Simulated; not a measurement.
# The (100) face of CsCl-type CaCd (slab Ca2Cd3): surface electronic structure, part 2 of 4

How far below the vacuum do the levels of the (100) face of CsCl-type CaCd (slab Ca2Cd3) lie, and where along the normal do they sit?

DFT, PBEsol, plane-wave PAW, default files, scalar-relativistic (the session's first sound run).

So far, work function, upper face (eV): step 2 (relaxation) 3.83.

## Step 3: Bands by layer (continued)

Peaks of A(k,E) at the labelled points: for each region the eleven nearest the zero at most, each over 6 % of that point's highest, and the highest may be left out; weight and spread sum the levels within three half widths or 0.3 eV, so near peaks share levels. Peaks of the spectral function, the first 40 of 60 rows:

```
point  weight on  E (eV)  A (1/eV)  weight near the peak  rms spread of levels (eV)
    M      total   -2.86     1.774                     1                          0
    M      total   -2.12     1.839                     1                          0
    M      total   -0.62     3.967                     3                      0.206
    M      total    0.12     7.123                     5                      0.129
    M      total    1.48      2.65                     2                      0.115
    M        top   -2.86     0.521                 0.282                          0
    M        top   -2.12     0.786                 0.449                          0
    M        top    0.12     3.304                 2.283                      0.115
    M        top    1.42     0.915                 0.617                      0.108
    M     middle   -2.86     0.731                 0.435                          0
    M     middle   -2.12     0.267                 0.101                          0
    M     middle   -0.64     2.724                 1.963                      0.163
    M     middle    1.62     1.124                 0.766                      0.095
    Γ      total   -6.14     1.684                     1                          0
    Γ      total    -5.2     1.719                     1                          0
    Γ      total      -4     1.676                     1                          0
    Γ      total    -1.5      1.67                     1                          0
    Γ      total     0.2     1.774                     1                          0
    Γ      total     1.4     3.237                     2                      0.059
    Γ      total    2.48     6.181                     4                      0.065
    Γ        top   -6.14     0.428                 0.243                          0
    Γ        top    -5.2     0.787                 0.471                          0
    Γ        top      -4     0.573                 0.339                          0
    Γ        top    -1.5     0.632                 0.379                          0
    Γ        top     0.2     0.721                  0.41                          0
    Γ        top     1.4     1.313                 0.826                      0.059
    Γ        top    2.48     1.993                 1.285                      0.067
    Γ     middle   -6.14     0.827                 0.513                          0
    Γ     middle    -5.2     0.144                 0.058                          0
    Γ     middle      -4     0.528                 0.322                          0
    Γ     middle    -1.5       0.4                  0.24                          0
    Γ     middle     0.2     0.322                 0.176                          0
    Γ     middle     1.4     0.594                 0.346                      0.059
    Γ     middle    2.46     2.017                 1.308                      0.056
    X      total    -3.9      1.83                     1                          0
    X      total   -3.24     2.074                     2                      0.252
    X      total   -2.72     2.374                     3                       0.34
    X      total   -2.44     2.275                     2                      0.161
    X      total   -1.26      1.82                     1                          0
    X      total    -0.3     1.893                     1                          0
```

The DOS has structure finer than the step of the table below, so its rows give means over 2 eV, whole bins alone (the curve runs from -24.5 to 2.92 eV). Peaks (eV: height): total -22.5: 39.8, -8.7: 82.8; Cd 4d -8.7: 82.5; Cd 5s -3.7: 2.22, -3.4: 2.19, -3.0: 2.05, 2.1: 0.376; Cd 5p* 0.1: 2.83, 1.2: 2.10, 2.1: 4.76, 2.8: 5.23; Ca 4s -5.1: 0.582, -4.3: 0.546, -1.3: 0.873, -0.5: 1.08.

* holds the states left over by the projection beside any projected weight of its own, shared among the starred shells. Table of DOS by E, zero at the Fermi level; means over each step; 7 of 8 lines; values in states/eV/cell:

```
E (eV)  total    Cd 4d   Cd 5s   Cd 5p*    Ca 4s   Ca 3d*    Ca 4p
   -22   6.00  0.00311  0.0136   4.1e-5  0.00566        0        0
   -20      0        0       0        0        0        0        0
   -18      0        0       0        0        0        0        0
   -16      0        0       0        0        0        0        0
   -14      0        0       0        0        0        0        0
   -12      0        0       0        0        0        0        0
   -10  0.122    0.122  8.8e-5   7.8e-5   3.5e-4   5.2e-5   2.6e-5
    -8   14.9     14.8  0.0147  0.00841   0.0190  0.00557  0.00345
    -6  0.386  0.00155   0.200  0.00269    0.177  0.00150  0.00262
    -4   1.83   0.0142    1.42   0.0469    0.302   0.0304   0.0140
    -2   1.34  0.00721   0.729    0.147    0.357   0.0973  0.00185
     0   3.44   0.0105   0.242     1.61    0.512     1.07  0.00105
```

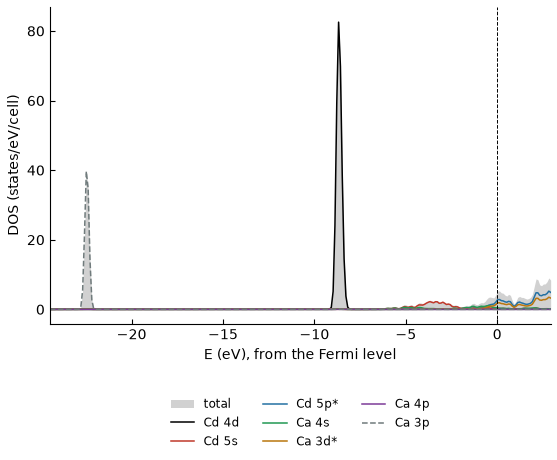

DOS against E.

Sums over each group's atoms; a table of it gives point samples, which can step over narrow peaks. The DOS of the group by E, zero at the Fermi level; 7 of 12 lines; values in states/eV:

```
E (eV)  layer 1: Cd 4d  other layers: Cd 4d  layer 3: Cd 4d  layer 1: Cd 5s  other layers: Cd 5s  layer 3: Cd 5s  layer 2: Ca 4s
 -22.5         0.00410              0.00410         0.00654          0.0178               0.0178          0.0308          0.0136
 -20.0               0                    0               0               0                    0               0               0
 -17.5               0                    0               0               0                    0               0               0
 -15.0               0                    0               0               0                    0               0               0
 -12.5               0                    0               0               0                    0               0               0
 -10.0               0                    0               0               0                    0               0               0
  -7.5               0                    0               0               0                    0               0               0
  -5.0         0.00228              0.00228         0.00289           0.215                0.215           0.296           0.267
  -2.5         0.00222              0.00222         0.00202           0.411                0.411           0.205          0.0874
   0.0         0.00344              0.00344         0.00350          0.0703               0.0703          0.0572           0.225
   2.5         0.00127              0.00127         0.00259          0.0726               0.0726          0.0289          0.0624
```

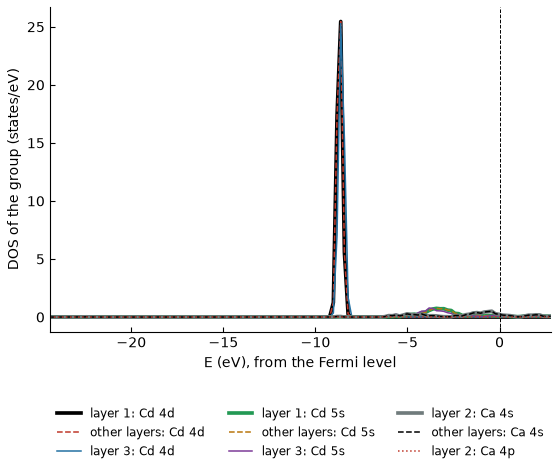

DOS of the group, plotted against E.

Simulated valence spectra by photon energy, shown to 13 eV, since a deeper line would dwarf them at some energies; the 100 % can be that line's tail at the edge; this run's widths, added to any smearing of the DOS itself: Gaussian 0.35 eV, Lorentzian 0.1 eV plus 0.03 an eV of depth. The intensity by binding energy, zero at the Fermi level; values in % of the maximum within 13 eV:

```
binding energy (eV)  21.2 eV  150 eV  600 eV  1486.7 eV  5950 eV
                 -1    0.229   0.627  0.0702     0.0727    0.126
                  0     11.0    20.0   0.338      0.413     1.55
                  1     5.30    13.7   0.428      0.574     2.47
                  2     1.67    7.38   0.372      0.521     2.52
                  3     1.68    14.9   0.794       1.23     7.17
                  4     1.08    12.4   0.818       1.20     6.32
                  5    0.927    7.05   0.694      0.874     3.27
                  6    0.973    3.37   0.872      0.934     1.76
                  7     2.04    2.63    2.04       2.04     2.13
                  8     16.5    16.7    16.6       16.6     16.7
                  9     50.8    51.6    50.7       50.5     50.5
                 10     3.08    3.74    3.09       3.08     3.09
                 11    0.978    1.74   0.995      0.989    1.000
                 12        -    1.38   0.501      0.494    0.501
```

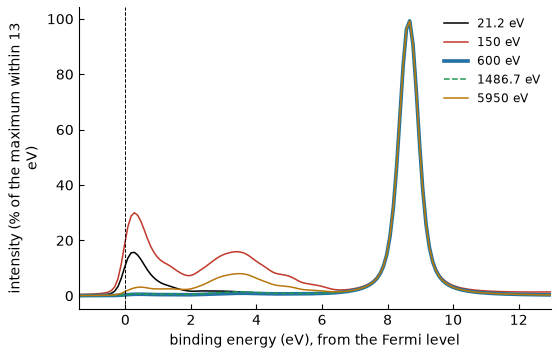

Intensity against binding energy.

Maxima picked by a test of local sharpness, so broad peaks and shoulders can be missing; peaks within 0.45 eV of a curve's cut are left out. Valence peaks, by row:

```
photon energy (eV)  binding energy (eV)  height (% of the maximum within 13 eV)  main shell  its share (%)
              21.2                 8.65                                     100       Cd 4d          99.73
              21.2                 0.25                                   15.81      Ca 3d*          83.27
               150                22.45                                   549.3       Ca 3p          99.96
               150                 8.65                                     100       Cd 4d          98.61
               150                  3.4                                   15.94       Cd 5s          80.76
               150                 0.25                                   29.97      Ca 3d*          78.83
               600                22.45                                   15.92       Ca 3p          99.69
               600                 8.65                                     100       Cd 4d          99.96
              1487                22.45                                   11.45       Ca 3p          99.53
              1487                 8.65                                     100       Cd 4d          99.95
              5950                22.45                                   10.74       Ca 3p          98.81
              5950                 8.65                                     100       Cd 4d          99.77
              5950                 3.45                                   7.989       Cd 5s           93.6
```

The planar mean, electrostatic potential oscillates, so the rows of the table below give means over windows of 1.92 Å about each position, cut where the curve ends. Its maxima inside the range that stand out by 2 % of the span (Å: eV): 9.0: -2.67, 10.9: -1.82, 12.7: -1.82, 14.6: -2.67. Its minima: 8.1: -4.59, 9.9: -8.27, 11.8: -4.52, 13.7: -8.27, 15.5: -4.59.

From the Fermi level. Planar mean, electrostatic potential against z; means over each step:

```
z (Å)  planar mean, electrostatic potential (eV)
 0.96                                       3.77
 2.88                                       3.77
 4.80                                       3.75
 6.72                                       1.98
 8.64                                      -3.98
10.56                                      -4.68
12.48                                      -3.65
14.40                                      -5.10
16.32                                     -0.318
18.24                                       3.69
20.16                                       3.76
22.08                                       3.77
```

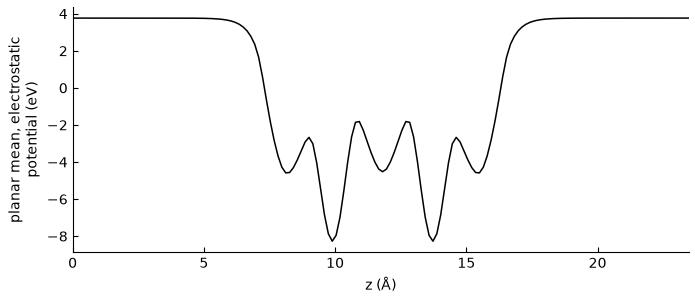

Planar mean, electrostatic potential against z.

Window up to 2.9 eV. Shell moments, by row:

```
element  shell  occupied states an atom  centre of occupied part (eV)  rms width of occupied part (eV)  centre up to the window's top (eV)  rms width up to the window's top (eV)
     Cd     5s                    1.684                         -3.44                            1.898                              -2.924                                  2.363
     Cd    5p*                    0.504                       -0.9471                            1.322                               1.335                                  1.393
     Cd     4d                    9.987                        -8.638                           0.3632                              -8.631                                 0.4554
     Ca     4s                    1.256                        -2.666                            2.442                              -1.817                                  2.758
     Ca     3p                    5.976                        -22.44                           0.1128                              -22.44                                 0.1128
     Ca    3d*                   0.5012                       -0.9358                            1.302                               1.339                                  1.385
```

The broadened DOS, unweighted empty DOS by E, zero at the Fermi level; read off at these points:

```
E (eV)  broadened DOS, unweighted empty DOS (states/eV/cell)
 -0.93                                                5.9e-5
 -0.72                                               0.00234
 -0.53                                                0.0421
 -0.33                                                 0.353
 -0.12                                                  1.44
 -0.03                                                  2.28
  0.17                                                  3.76
  0.38                                                  4.19
  0.57                                                  3.85
  0.78                                                  3.21
  0.97                                                  2.86
  1.18                                                  3.08
  1.38                                                  3.28
  1.48                                                  3.32
  1.68                                                  3.62
  1.88                                                  4.78
  2.08                                                  6.42
  2.27                                                  7.30
```

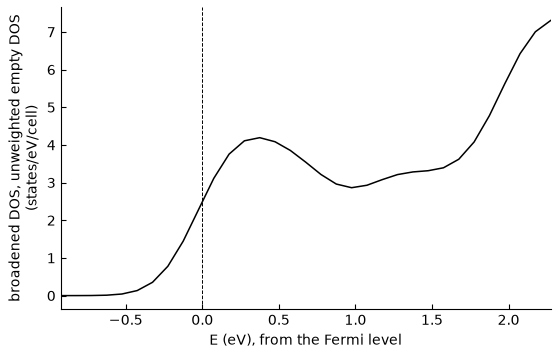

Broadened DOS, unweighted empty DOS against E.

The spectra weight each projected shell by its atomic cross section (Dirac–Hartree–Slater) and angular factor, for linear light with the analyser at 0° from the polarisation. Broadening, on top of any smearing of the DOS itself: a Gaussian of 0.35 eV and a Lorentzian of 0.1 eV plus 0.03 times the binding energy (full widths), Fermi edge at 300 K. Each atom is damped by exp[−depth/(λ cos θ)], θ = 45° from the normal, λ from the universal curve. Curves are cut 10 eV under the photon energy, above any shell that the free atom's threshold puts out of reach, or at the lower edge of the window: 11.2 eV at 21.2 eV, 24.5 eV at 150 eV, 24.5 eV at 600 eV, 24.5 eV at 1486.7 eV and 24.5 eV at 5950 eV. A star in tables and legends marks shells that hold the states left over by the projection (4.8 % of the filled ones), a stand-in for orbitals that the files don't project on. Dipole terms alone, which is rough above 3 keV; no background, satellites or final-state effects.

How the area divides among the shells (%):

```
 shell  21.2 eV  150 eV  600 eV  1486.7 eV  5950 eV
 Cd 5s      0.2     3.7     1.4        2.6     15.4
Cd 5p*      2.1     0.1     0.1        0.2      0.8
 Cd 4d     81.6     9.6    78.9       82.3     70.3
 Ca 4s      1.9     1.4     0.4        0.6      2.0
 Ca 3p      0.0    82.2    19.1       14.3     11.4
Ca 3d*     14.1     3.0     0.1        0.0      0.0
```

Cross sections used, in Mb an electron:

```
 shell  21.2 eV  150 eV  600 eV  1486.7 eV  5950 eV
 Cd 5s   0.0084   0.012  0.0017     3.6e-4   2.6e-5
Cd 5p*     0.15  0.0027  5.8e-4     1.2e-4   5.6e-6
 Cd 4d     0.96   0.037   0.022     0.0026   3.2e-5
 Ca 4s    0.084   0.010  9.9e-4     1.7e-4   6.9e-6
 Ca 3p        -    0.16   0.012     0.0011   1.5e-5
Ca 3d*      3.3   0.075  9.2e-4     3.2e-5   9.2e-8
```

Regions along c: top from 13.2 to 19.5 Å, middle from 10.4 to 13.2 Å.

States with weight above 0.08 nearest the zero at M of the zone, within the window kept, -6.1 to 3.2 eV (levels that the program groups as degenerate share a row):

```
E (eV)  weight, total  weight, top  weight, middle
 -2.86           1.00         0.28            0.43
 -2.11           1.00         0.45            0.10
 -0.64           2.00         0.18            1.63
 -0.20           1.00         0.34            0.33
  0.12           2.00         0.97            0.05
  0.12           2.00         0.97            0.05
  1.40           1.00         0.42            0.17
  1.63           1.00         0.20            0.60
  3.15           1.00         0.44            0.11
```

States with weight above 0.08 nearest the zero at Γ of the zone, within the window kept, -6.1 to 3.2 eV (levels that the program groups as degenerate share a row):

```
E (eV)  weight, total  weight, top  weight, middle
 -6.15           1.00         0.24            0.51
 -5.20           1.00         0.47            0.06
 -4.00           1.00         0.34            0.32
 -1.50           1.00         0.38            0.24
  0.20           1.00         0.41            0.18
  1.34           1.00         0.40            0.20
  1.46           1.00         0.42            0.15
  2.44           2.00         0.52            0.96
  2.48           1.00         0.39            0.15
  2.60           1.00         0.37            0.20
```

States with weight above 0.08 nearest the zero at X of the zone, within the window kept, -6.1 to 3.2 eV (levels that the program groups as degenerate share a row):

```
E (eV)  weight, total  weight, top  weight, middle
 -2.74           1.00         0.36            0.27
 -2.41           1.00         0.22            0.56
 -1.26           1.00         0.48            0.05
 -0.30           1.00         0.35            0.30
  0.38           1.00         0.31            0.39
  1.74           1.00         0.41            0.18
  1.77           1.00         0.36            0.27
  1.99           1.00         0.47            0.06
  2.31           1.00         0.39            0.23
  2.48           1.00         0.40            0.19
```

The largest force component on a free atom is 0.113 eV/Å, so the geometry isn't quite at rest for these settings. The work function differs by 0.06 eV from that of the relaxation's coarser mesh, a measure of the mesh error. At the Fermi level the DOS is 5.02 states/eV a cell.

Run time: 12 s on 4 threads of Arm Neoverse V2, shared host (SCF, states at listed k-points, fields at the nuclei and DOS, PBEsol, Ca2Cd3, 5 atoms, k-mesh 10×10×1, cutoff 420 eV).

(Part 2 of 4 ends here.)

[Logs are printed without paths, hosts, clocks, repeated set-up lines and the standing remarks that a program may print on its own settings, such as how far it seeks lower states.]

[Hosts, paths, dates, database ids (printed as entryN), source tags and the programs' standing remarks are cut or masked in the printed files.]

[Maps of the electrostatic potential energy from the program leave out the sawtooth potential of an applied field or a dipole correction, so their vacuum need not be flat; work functions include it.]
